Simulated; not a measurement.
Two G0W0 runs on ZrO2 (P2_1/c).

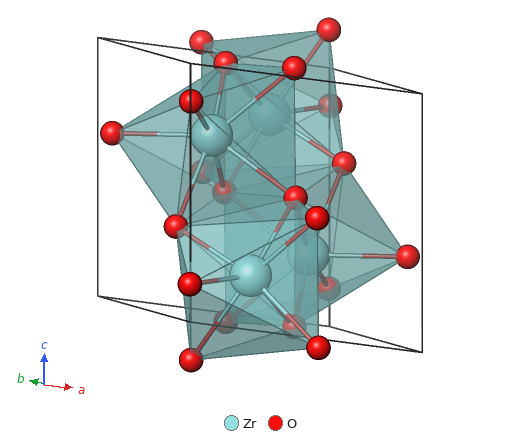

The structure (zirconium light teal, oxygen red). Some periodic images of atoms are drawn too.

```xyz
12
Lattice="5.1462 0.0000 0.0000 0.0000 5.2082 0.0000 -0.8543 0.0000 5.2464" Properties=species:S:1:pos:R:3 pbc="T T T"
Zr    1.2393    0.2057    1.0928
Zr    3.4797    2.8098    1.5304
Zr    3.0526    5.0025    4.1536
Zr    0.8121    2.3984    3.7160
O     0.0657    1.7276    1.8084
O     4.6533    4.3317    0.8148
O     4.2261    3.4806    3.4380
O    -0.3614    0.8765    4.4316
O     1.9043    3.9421    2.5141
O     2.8147    1.3380    0.1091
O     2.3875    1.2661    2.7323
O     1.4772    3.8702    5.1373
```

The cell and positions come from the Crystallography Open Database and are kept as given unless a step says otherwise.

The first (start PBE, 4×4×4 mesh, 358 empty bands, screening to 108 eV, plasmon pole, PAW set soft_1 files; 1 × NVIDIA H100 80GB HBM3 (shared by 6 runs) with 3 threads of AMD EPYC 7R13 (Zen 3), shared host) gave, on its mesh: starting gap 3.71 eV, G0W0 gap 5.13 eV, RPA ε∞ (mean) 5.05, 1.7 min.

Question: The second changes files from PAW set soft_1 to hard PAW and frequency model from plasmon pole to contour deformation. What does it give?

It gave: starting gap 3.71 eV, G0W0 gap 5.14 eV, RPA ε∞ (mean) 5.05, 2.1 min. The G0W0 gap moves by +0.01 eV, −0.01 eV from the start and +0.02 eV from the correction. Σc changes by −0.05 eV at the valence top and −0.03 eV at the conduction bottom, and Σx − Vxc between them by +0.003 eV.

Limits: not at the basis limit; no spin-orbit coupling.

[Paths, hosts, dates, memory and timing lines, banners, echoed tables and standing remarks are left out of the program output.]

[Logs are printed without paths, hosts, clocks, repeated set-up lines and the standing remarks that a program may print on its own settings, such as how far it seeks lower states.]

[Runs of the session that timed out or met a known fault of the program may be left out.]

[Cells called generated may have been cut or substituted from an entry of the Crystallography Open Database or the Materials Project.]

[Hosts, paths, dates, database ids (printed as entryN), source tags and the programs' standing remarks are cut or masked in the printed files.]
